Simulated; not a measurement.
# H_i in MgO: formation energy and charge states

An H interstitial, placed behind an O atom, on its antibonding side (H_i) in MgO (Fm3̄m), in a supercell of 54 atoms, by r²SCAN. Formation energies are given with chemical potentials of the pure elements. Each straight piece belongs to one charge state, whose charge is the slope; dots mark the transition levels.

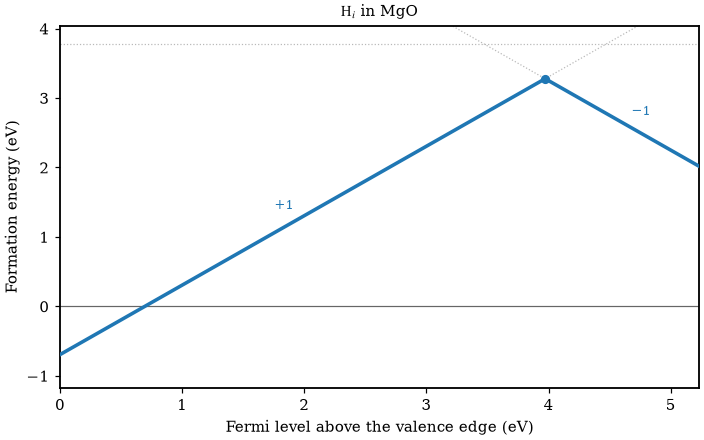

From the valence edge to the conduction edge the lowest charge state goes +1 → −1. The transition level is ε(+1/−1) = 3.97 eV above the valence edge. 0 is never the lowest state: the defect goes from +1 straight to −1, which is called negative-U behaviour. The formation energy is negative below about 0.7 eV; the crystal would take up the defect until the Fermi level leaves that range.

```
charge state  formation energy at the valence edge (eV)  at the conduction edge (eV)
          +1                                      −0.69                         4.54
           0                                       3.77                         3.77
          −1                                       7.25                         2.01
```

Charge states from +1 to −1 were run. Only this site was run; in some charge states another one may be lower. The corrections for finite cell size reach 0.29 eV. The gap is 5.23 eV in r²SCAN, as a rule still less than the measured one. H is taken from the pure element. If one of its compounds is more stable under these conditions, the defect costs more, by the same amount in every charge state.

Values given without a source come from calculations.

Wall times in the study that this comes from, which may hold more runs than are used here, all on 4 threads of Intel Xeon Platinum 8375C at 2.90GHz (Ice Lake), shared host:

| run | level | formula | atoms | charge | k-mesh | cutoff | runs | wall time |
| --- | --- | --- | --- | --- | --- | --- | --- | --- |
| relaxation of atoms | r2SCAN | Mg27HO27 | 55 | -1 | 1×1×1 | 500 eV | 1 | 2 min |
| relaxation of atoms | r2SCAN, spin-polarised | Mg27HO27 | 55 | 0 | 1×1×1 | 500 eV | 1 | 4.1 min |
| relaxation of atoms | r2SCAN | Mg27HO27 | 55 | +1 | 1×1×1 | 500 eV | 1 | 98 s |
| SCF and bands | r2SCAN | MgO | 2 | 0 | 3×3×3 | 500 eV | 1 | 1.1 s |
| SCF, from a saved state | r2SCAN | Mg27HO27 | 55 | -1 | 2×2×2 | 500 eV | 1 | 42 s |
| SCF, from a saved state | r2SCAN, spin-polarised | Mg27HO27 | 55 | 0 | 2×2×2 | 500 eV | 2 | 94 s to 1.9 min each |
| SCF and fields at the nuclei, from a saved state | r2SCAN, spin-polarised | Mg27HO27 | 55 | 0 | 2×2×2 | 500 eV | 1 | 1.7 min |
| SCF, from a saved state | r2SCAN | Mg27HO27 | 55 | +1 | 2×2×2 | 500 eV | 1 | 40 s |
| SCF and bands | r2SCAN | MgO | 2 | 0 | 6×6×6 | 500 eV | 1 | 1.1 s |
| place-levels (post-processing) | r2SCAN | Mg27HO27 | 55 | 0 | – | – | 1 | 0.35 s |

Each time is that of one step. Some steps read the files of earlier runs, which need not all be listed here.
